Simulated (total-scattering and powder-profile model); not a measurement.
# Ripples and resolution in the pair distribution function of CaCo₂O₄

CaCo₂O₄ (space group I4₁/amd, No. 141); a = 5.808 Å and c = 10.156 Å (computed by DFT). G(r) was computed from the structure for X-rays, with the data cut at Q = 12 and 24 Å⁻¹.

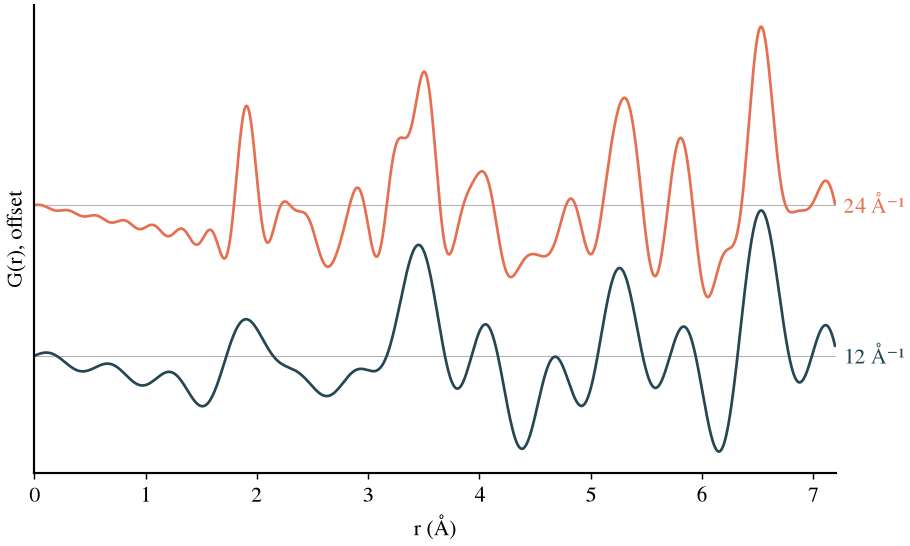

Two distances can be told apart only if they differ by about π/Q_max, which is 0.26 Å at 12 Å⁻¹ and 0.13 Å at 24 Å⁻¹. Thermal motion sets another limit: the pairs at the first distance alone give a peak about 0.13 Å wide, however far the data go. The cut also leaves ripples around every peak, with a period of about 2π/Q_max, 0.52 Å in the lowest curve. They are no distances, though they look like small peaks. The structure is taken as given: this run doesn't tell whether it is the form that the compound takes at room conditions.
